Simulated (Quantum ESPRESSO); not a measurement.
# Bands by layer and vacuum level of the (100) face of bcc Na (8-atom slab), part 5 of 9

Aim: the bands that angle-resolved photoemission would see on the (100) face of bcc Na (8-atom slab), and the vacuum level.

Quantum ESPRESSO 7.5; DFT, PBEsol, plane waves, ultrasoft GBRV pseudopotentials, scalar-relativistic.

So far, work function, upper face (eV): step 4 (planar potential and vacuum level) 2.63.

## Step 7: Before relaxation: self-consistent run

The unrelaxed cell shows how much of the result comes from relaxation.

scf.in reads:

```
&control
  calculation = 'scf'
  prefix = 'pes'
  outdir = './tmp'
  pseudo_dir = './pp'
  tprnfor = .true.
/
&system
  ibrav = 0
  nat = 8
  ntyp = 1
  ecutwfc = 40.0
  ecutrho = 200.0
  occupations = 'smearing'
  nbnd = 54
  smearing = 'fd'
  degauss = 0.00367
/
&electrons
  conv_thr = 4.8e-08
  mixing_beta = 0.3
  electron_maxstep = 120
  mixing_mode = 'local-TF'
/
ATOMIC_SPECIES
Na 22.9898 na_pbesol_v1.5.uspp.F.UPF
CELL_PARAMETERS angstrom
 4.282000000 0.000000000 0.000000000
 0.000000000 4.282000000 0.000000000
 0.000000000 0.000000000 27.987000000
ATOMIC_POSITIONS crystal
Na 1.000000000 1.000000000 0.767749312
Na 0.500000000 0.500000000 0.691249509
Na 1.000000000 1.000000000 0.614749705
Na 0.500000000 0.500000000 0.538249902
Na 1.000000000 1.000000000 0.461750098
Na 0.500000000 0.500000000 0.385250295
Na 1.000000000 1.000000000 0.308750491
Na 0.500000000 0.500000000 0.232250688
K_POINTS automatic
10 10 1 0 0 0
```

Launch:

```console
$ OMP_NUM_THREADS=1 mpirun -n 4 pw.x -nk 4 -in scf.in > scf.out
```

Output:

```text
[banner, memory and clock lines left out]
Program PWSCF v.7.5 starts

          URL

     Message from routine setup:
     using ibrav=0 with symmetry is DISCOURAGED, use correct ibrav instead

     G-vector sticks info

     bravais-lattice index     =            0
     lattice parameter (alat)  =       8.0918  a.u.
     unit-cell volume          =    3462.9504 (a.u.)^3
     number of atoms/cell      =            8
     number of atomic types    =            1
     number of electrons       =        72.00
     number of Kohn-Sham states=           54
     kinetic-energy cutoff     =      40.0000  Ry
     charge density cutoff     =     200.0000  Ry
     scf convergence threshold =      4.8E-08
     mixing beta               =       0.3000
     number of iterations used =            8  local-TF  mixing
     Exchange-correlation= SLA  PW   PSX  PSC
                           (   1   4  10   8   0   0   0)

     celldm(1)=   8.091807  celldm(2)=   0.000000  celldm(3)=   0.000000
     celldm(4)=   0.000000  celldm(5)=   0.000000  celldm(6)=   0.000000

     crystal axes: (cart. coord. in units of alat)
               a(1) = (   1.000000   0.000000   0.000000 )
               a(2) = (   0.000000   1.000000   0.000000 )
               a(3) = (   0.000000   0.000000   6.535965 )

     reciprocal axes: (cart. coord. in units 2 pi/alat)
               b(1) = (  1.000000  0.000000  0.000000 )
               b(2) = (  0.000000  1.000000  0.000000 )
               b(3) = (  0.000000  0.000000  0.153000 )

     PseudoPot. # 1 for Na read from file:
     ./pp/na_pbesol_v1.5.uspp.F.UPF
     Pseudo is Ultrasoft, Zval =  9.0
     Generated by new atomic code, or converted to UPF format
     Using radial grid of  819 points,  5 beta functions with:
                l(1) =   0
                l(2) =   0
                l(3) =   1
                l(4) =   1
                l(5) =   2
     Q(r) pseudized with  8 coefficients,  rinner =    1.250   1.250   1.250
                                                       1.250   1.250

     atomic species   valence    mass     pseudopotential
     Na                9.00    22.98980     Na( 1.00)

     16 Sym. Ops., with inversion, found ( 8 have fractional translation)

   Cartesian axes

     site n.     atom                  positions (alat units)
         1        Na     tau(   1) = (   1.0000000   1.0000000   5.0179823  )
         2        Na     tau(   2) = (   0.5000000   0.5000000   4.5179823  )
         3        Na     tau(   3) = (   1.0000000   1.0000000   4.0179822  )
         4        Na     tau(   4) = (   0.5000000   0.5000000   3.5179823  )
         5        Na     tau(   5) = (   1.0000000   1.0000000   3.0179822  )
         6        Na     tau(   6) = (   0.5000000   0.5000000   2.5179823  )
         7        Na     tau(   7) = (   1.0000000   1.0000000   2.0179822  )
         8        Na     tau(   8) = (   0.5000000   0.5000000   1.5179823  )

     number of k points=    21  Fermi-Dirac smearing, width (Ry)=  0.0037
                       cart. coord. in units 2pi/alat
        k(    1) = (   0.0000000   0.0000000   0.0000000), wk =   0.0200000
        k(    2) = (   0.0000000   0.1000000   0.0000000), wk =   0.0800000
        k(    3) = (   0.0000000   0.2000000   0.0000000), wk =   0.0800000
        k(    4) = (   0.0000000   0.3000000   0.0000000), wk =   0.0800000
        k(    5) = (   0.0000000   0.4000000   0.0000000), wk =   0.0800000
        k(    6) = (   0.0000000  -0.5000000   0.0000000), wk =   0.0400000
        k(    7) = (   0.1000000   0.1000000   0.0000000), wk =   0.0800000
        k(    8) = (   0.1000000   0.2000000   0.0000000), wk =   0.1600000
        k(    9) = (   0.1000000   0.3000000   0.0000000), wk =   0.1600000
        k(   10) = (   0.1000000   0.4000000   0.0000000), wk =   0.1600000
        k(   11) = (   0.1000000  -0.5000000   0.0000000), wk =   0.0800000
        k(   12) = (   0.2000000   0.2000000   0.0000000), wk =   0.0800000
        k(   13) = (   0.2000000   0.3000000   0.0000000), wk =   0.1600000
        k(   14) = (   0.2000000   0.4000000   0.0000000), wk =   0.1600000
        k(   15) = (   0.2000000  -0.5000000   0.0000000), wk =   0.0800000
        k(   16) = (   0.3000000   0.3000000   0.0000000), wk =   0.0800000
        k(   17) = (   0.3000000   0.4000000   0.0000000), wk =   0.1600000
        k(   18) = (   0.3000000  -0.5000000   0.0000000), wk =   0.0800000
        k(   19) = (   0.4000000   0.4000000   0.0000000), wk =   0.0800000
        k(   20) = (   0.4000000  -0.5000000   0.0000000), wk =   0.0800000
        k(   21) = (  -0.5000000  -0.5000000   0.0000000), wk =   0.0200000

     Dense  grid:   165439 G-vectors     FFT dimensions: (  40,  40, 240)

     Smooth grid:   118393 G-vectors     FFT dimensions: (  36,  36, 216)

     Initial potential from superposition of free atoms

     starting charge      71.9486, renormalised to      72.0000

     negative rho (up, down):  4.700E-04 0.000E+00
     Starting wfcs are   40 randomized atomic wfcs +   14 random wfcs

     per-process dynamical memory:   181.0 Mb

     Self-consistent Calculation

     iteration #  1     ecut=    40.00 Ry     beta= 0.30
     Davidson diagonalization with overlap
     ethr =  1.00E-02,  avg # of iterations =  8.0

     Threshold (ethr) on eigenvalues was too large:
     Diagonalizing with lowered threshold

     Davidson diagonalization with overlap
     ethr =  3.43E-04,  avg # of iterations =  4.9

     negative rho (up, down):  8.836E-06 0.000E+00

     total energy              =    -761.28895970 Ry
     estimated scf accuracy    <       0.24743900 Ry

     iteration #  2     ecut=    40.00 Ry     beta= 0.30
     Davidson diagonalization with overlap
     ethr =  3.44E-04,  avg # of iterations =  1.0

     total energy              =    -761.26065331 Ry
     estimated scf accuracy    <       0.17921132 Ry

     iteration #  3     ecut=    40.00 Ry     beta= 0.30
     Davidson diagonalization with overlap
     ethr =  2.49E-04,  avg # of iterations =  6.9

     total energy              =    -761.27206227 Ry
     estimated scf accuracy    <       0.00788295 Ry

     iteration #  4     ecut=    40.00 Ry     beta= 0.30
     Davidson diagonalization with overlap
     ethr =  1.09E-05,  avg # of iterations =  8.0

     total energy              =    -761.27261322 Ry
     estimated scf accuracy    <       0.02074142 Ry

     iteration #  5     ecut=    40.00 Ry     beta= 0.30
     Davidson diagonalization with overlap
     ethr =  1.09E-05,  avg # of iterations =  2.3

     total energy              =    -761.27196381 Ry
     estimated scf accuracy    <       0.01183562 Ry

     iteration #  6     ecut=    40.00 Ry     beta= 0.30
     Davidson diagonalization with overlap
     ethr =  1.09E-05,  avg # of iterations =  5.7

     total energy              =    -761.27160525 Ry
     estimated scf accuracy    <       0.00516932 Ry

     iteration #  7     ecut=    40.00 Ry     beta= 0.30
     Davidson diagonalization with overlap
     ethr =  7.18E-06,  avg # of iterations =  5.0

     total energy              =    -761.27158705 Ry
     estimated scf accuracy    <       0.00158557 Ry

     iteration #  8     ecut=    40.00 Ry     beta= 0.30
     Davidson diagonalization with overlap
     ethr =  2.20E-06,  avg # of iterations =  6.0

     total energy              =    -761.27171454 Ry
     estimated scf accuracy    <       0.00006146 Ry

     iteration #  9     ecut=    40.00 Ry     beta= 0.30
     Davidson diagonalization with overlap
     ethr =  8.54E-08,  avg # of iterations =  2.0

     total energy              =    -761.27175407 Ry
     estimated scf accuracy    <       0.00004042 Ry

     iteration # 10     ecut=    40.00 Ry     beta= 0.30
     Davidson diagonalization with overlap
     ethr =  5.61E-08,  avg # of iterations =  4.5

     total energy              =    -761.27176353 Ry
     estimated scf accuracy    <       0.00001780 Ry

     iteration # 11     ecut=    40.00 Ry     beta= 0.30
     Davidson diagonalization with overlap
     ethr =  2.47E-08,  avg # of iterations =  1.7

     total energy              =    -761.27176364 Ry
     estimated scf accuracy    <       0.00000183 Ry

     iteration # 12     ecut=    40.00 Ry     beta= 0.30
     Davidson diagonalization with overlap
     ethr =  2.54E-09,  avg # of iterations =  2.3

     total energy              =    -761.27176375 Ry
     estimated scf accuracy    <       0.00000056 Ry

     iteration # 13     ecut=    40.00 Ry     beta= 0.30
     Davidson diagonalization with overlap
     ethr =  7.80E-10,  avg # of iterations =  1.9

     End of self-consistent calculation

          k = 0.0000 0.0000 0.0000 ( 14823 PWs)   bands (ev):

   -53.3341 -53.3341 -52.9494 -52.9494 -52.9478 -52.9478 -52.9248 -52.9235
   -25.4243 -25.4243 -25.4081 -25.4081 -25.4081 -25.4081 -25.0398 -25.0396
   -25.0367 -25.0367 -25.0365 -25.0365 -25.0297 -25.0296 -25.0265 -25.0265
   -25.0260 -25.0260 -25.0129 -25.0108 -25.0108 -25.0019 -25.0008 -25.0008
    -3.1923  -2.8920  -2.3830  -1.7041  -0.8928  -0.0190   0.8309   1.7327
     2.1810   3.3207   3.3811   4.3779   4.6497   4.6497   4.6655   4.9134
     4.9135   4.9168   5.1626   5.2840   5.3699   5.3699

          k = 0.0000 0.1000 0.0000 ( 14771 PWs)   bands (ev):

   -53.3341 -53.3341 -52.9493 -52.9493 -52.9479 -52.9479 -52.9248 -52.9235
   -25.4243 -25.4243 -25.4085 -25.4085 -25.4081 -25.4081 -25.0400 -25.0397
   -25.0375 -25.0374 -25.0364 -25.0362 -25.0295 -25.0291 -25.0266 -25.0266
   -25.0265 -25.0262 -25.0128 -25.0114 -25.0107 -25.0016 -25.0011 -25.0010
    -3.1079  -2.8081  -2.2997  -1.6216  -0.8113   0.0612   0.9091   1.8079
     2.2578   3.1784   3.3489   3.5521   3.6128   4.0356   4.6863   4.7214
     4.8622   4.9853   5.3147   5.4418   5.4795   5.5350

          k = 0.0000 0.2000 0.0000 ( 14796 PWs)   bands (ev):

   -53.3341 -53.3341 -52.9492 -52.9492 -52.9479 -52.9479 -52.9247 -52.9236
   -25.4242 -25.4242 -25.4095 -25.4095 -25.4080 -25.4080 -25.0406 -25.0402
   -25.0393 -25.0392 -25.0354 -25.0353 -25.0291 -25.0283 -25.0274 -25.0271
   -25.0270 -25.0267 -25.0127 -25.0124 -25.0103 -25.0020 -25.0014 -25.0010
[...]
4.9368   5.0762   5.1123   5.2009   5.5576   5.6577

          k = 0.0000 0.3000 0.0000 ( 14782 PWs)   bands (ev):

[...]
4.1439   4.7453   5.2967   5.5270   5.5608   5.6189

          k = 0.0000 0.4000 0.0000 ( 14766 PWs)   bands (ev):

[...]
4.5601   4.6434   4.7084   5.1091   5.8023   6.0685

          k = 0.0000-0.5000 0.0000 ( 14740 PWs)   bands (ev):

[...]
4.2209   4.2209   5.3008   5.3008   5.4344   5.4344

          k = 0.1000 0.1000 0.0000 ( 14761 PWs)   bands (ev):

[...]
4.5237   4.5410   5.1844   5.3318   5.4688   5.4951

          k = 0.1000 0.2000 0.0000 ( 14779 PWs)   bands (ev):

[...]
4.1499   4.2735   4.5339   5.1219   5.1932   5.7039

          k = 0.1000 0.3000 0.0000 ( 14787 PWs)   bands (ev):

[...]
4.0836   4.4390   4.5093   4.8062   4.9092   5.5085

          k = 0.1000 0.4000 0.0000 ( 14762 PWs)   bands (ev):

[...]
4.4515   4.5764   4.7003   4.9967   5.0398   5.1752

          k = 0.1000-0.5000 0.0000 ( 14758 PWs)   bands (ev):

[...]
4.2912   4.2912   5.1495   5.1495   5.3071   5.3072

          k = 0.2000 0.2000 0.0000 ( 14771 PWs)   bands (ev):

[...]
3.9933   4.1810   4.1993   4.2464   4.8928   5.1502

          k = 0.2000 0.3000 0.0000 ( 14781 PWs)   bands (ev):

[...]
3.6575   4.1633   4.2582   4.4585   4.5688   4.9558

          k = 0.2000 0.4000 0.0000 ( 14789 PWs)   bands (ev):

[...]
3.9392   4.0064   4.1704   4.6874   4.7265   4.9899

          k = 0.2000-0.5000 0.0000 ( 14782 PWs)   bands (ev):

[...]
4.0953   4.0953   4.2409   4.2409   4.6569   4.6569

          k = 0.3000 0.3000 0.0000 ( 14802 PWs)   bands (ev):

[...]
3.4731   3.7022   4.0855   4.3694   4.6525   4.7161

          k = 0.3000 0.4000 0.0000 ( 14841 PWs)   bands (ev):

[...]
3.6221   3.6759   3.8114   3.8784   4.2601   4.3029

          k = 0.3000-0.5000 0.0000 ( 14846 PWs)   bands (ev):

[...]
3.5054   3.5054   3.7255   3.7255   4.2461   4.2462

          k = 0.4000 0.4000 0.0000 ( 14844 PWs)   bands (ev):

[...]
3.0101   3.3614   3.4738   3.4752   3.9014   4.1672

          k = 0.4000-0.5000 0.0000 ( 14840 PWs)   bands (ev):

[...]
0.1556   0.1556   0.4377   0.4377   0.9193   0.9193   1.5550   1.5550
     1.8088   1.8088   2.0812   2.0812   2.3496   2.3496   2.5404   2.5404
     3.1775   3.1775   3.3219   3.3219   3.9854   3.9854

          k =-0.5000-0.5000 0.0000 ( 14888 PWs)   bands (ev):

   -53.3340 -53.3340 -52.9488 -52.9488 -52.9481 -52.9481 -52.9240 -52.9240
   -25.4236 -25.4236 -25.4118 -25.4118 -25.4118 -25.4118 -25.0430 -25.0430
   -25.0426 -25.0426 -25.0336 -25.0336 -25.0332 -25.0332 -25.0294 -25.0294
   -25.0283 -25.0283 -25.0149 -25.0149 -25.0078 -25.0078 -25.0019 -25.0019
     0.6857   0.6857   0.9561   0.9561   1.1243   1.1243   1.4143   1.4143
     1.4241   1.4241   1.9020   1.9020   2.0636   2.0636   2.4964   2.4964
     2.8560   2.8560   3.4640   3.4640   3.7456   3.7456

     the Fermi energy is    -0.1417 ev

!    total energy              =    -761.27176390 Ry
     estimated scf accuracy    <       0.00000003 Ry
     smearing contrib. (-TS)   =      -0.00272353 Ry
     internal energy E=F+TS    =    -761.26904038 Ry

     The total energy is F=E-TS. E is the sum of the following terms:
     one-electron contribution =   -2067.80568810 Ry
     hartree contribution      =    1031.45222295 Ry
     xc contribution           =    -112.35665976 Ry
     ewald contribution        =     387.44108454 Ry

     convergence has been achieved in  13 iterations

     Forces acting on atoms (cartesian axes, Ry/au):

     atom    1 type  1   force =     0.00000000    0.00000000   -0.00212777
     atom    2 type  1   force =     0.00000000    0.00000000   -0.00020655
     atom    3 type  1   force =     0.00000000    0.00000000   -0.00018286
     atom    4 type  1   force =     0.00000000    0.00000000   -0.00001749
     atom    5 type  1   force =     0.00000000    0.00000000    0.00001749
     atom    6 type  1   force =     0.00000000    0.00000000    0.00018286
     atom    7 type  1   force =     0.00000000    0.00000000    0.00020655
     atom    8 type  1   force =     0.00000000    0.00000000    0.00212777

     Total force =     0.003034     Total SCF correction =     0.000227

     XML data file, charge density, pseudopotentials, collected wavefunctions

                                        0.00s GPU  (     465 calls)
```

Elapsed: 1.9 min, on 4 MPI ranks of Arm Neoverse V2, shared host.

This step gave:

```yaml
free_energy: -10357.6300 eV
fermi_energy: -0.1417 eV
```

## Step 8: Before relaxation: planar potential

pp.x writes the bare plus Hartree potential and average.x takes its planar mean, whose flat part in the vacuum is the vacuum level.

pp.in reads:

```
&inputpp
  prefix = 'pes'
  outdir = './tmp'
  filplot = 'v.dat'
  plot_num = 11
/
```

average.in reads:

```
1
v.dat
1.0
400
3
3.779
```

Launch:

```console
$ OMP_NUM_THREADS=1 pp.x -in pp.in > pp.out
$ OMP_NUM_THREADS=1 average.x < average.in > average.out
```

Output:

```text
[banner, memory and clock lines left out]
Program POST-PROC v.7.5 starts

          URL

     ./tmp/pes.save/

     IMPORTANT: XC functional enforced from input :
     Exchange-correlation= PBESOL
                           (   1   4  10   8   0   0   0)
     Any further DFT definition will be discarded
     Please, verify this is what you really want

     G-vector sticks info

     Calling punch_plot, plot_num =  11
     Writing data to file  v.dat
     Message from routine chdens:
     namelist plot not found or invalid, exiting
```

Wall time 1.8 s (1 MPI rank).

Numbers from this step:

```yaml
work_function_upper_face: 2.630 eV
work_function_lower_face: 2.630 eV
```

The planar mean, electrostatic potential oscillates, so the rows of the table below give means over windows of 2.17 Å about each position, cut where the curve ends. Its maxima inside the range that stand out by 2 % of the span (Å: eV): 6.5: 17.2, 8.6: 17.3, 10.8: 17.3, 12.9: 17.3, 15.0: 17.3, 17.2: 17.3, 19.4: 17.3, 21.5: 17.2. Its minima: 5.7: 0.907, 7.3: 0.751, 9.4: 0.737, 12.1: 0.772, 14.3: 0.797, 15.9: 0.772, 18.5: 0.737, 20.7: 0.751, 22.2: 0.907.

From the Fermi level. Table of planar mean, electrostatic potential by z; means over each step:

```tsv
z (Å)	planar mean, electrostatic potential (eV)
1.08	2.63
3.25	2.58
5.42	4.64
7.59	7.24
9.77	7.25
11.93	7.27
14.11	7.28
16.27	7.26
18.45	7.24
20.62	7.20
22.79	3.21
24.95	2.59
27.12	2.63
```

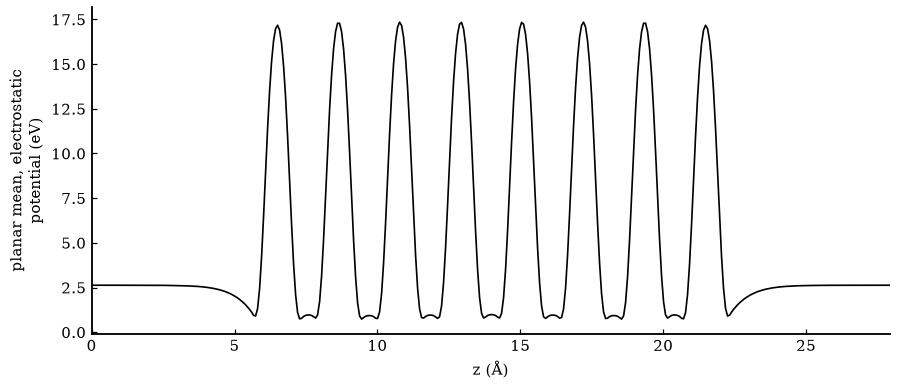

Planar mean, electrostatic potential, plotted against z.

[end of part 5 of 9]

[Logs are printed without paths, hosts, clocks, repeated set-up lines and the standing remarks that a program may print on its own settings, such as how far it seeks lower states.]

[Hosts, paths, dates, database ids (printed as entryN), source tags and the programs' standing remarks are cut or masked in the printed files.]

[Maps of the electrostatic potential energy from the unnamed code leave out the sawtooth potential of an applied field or a dipole correction, so their vacuum need not be flat; work functions include it.]
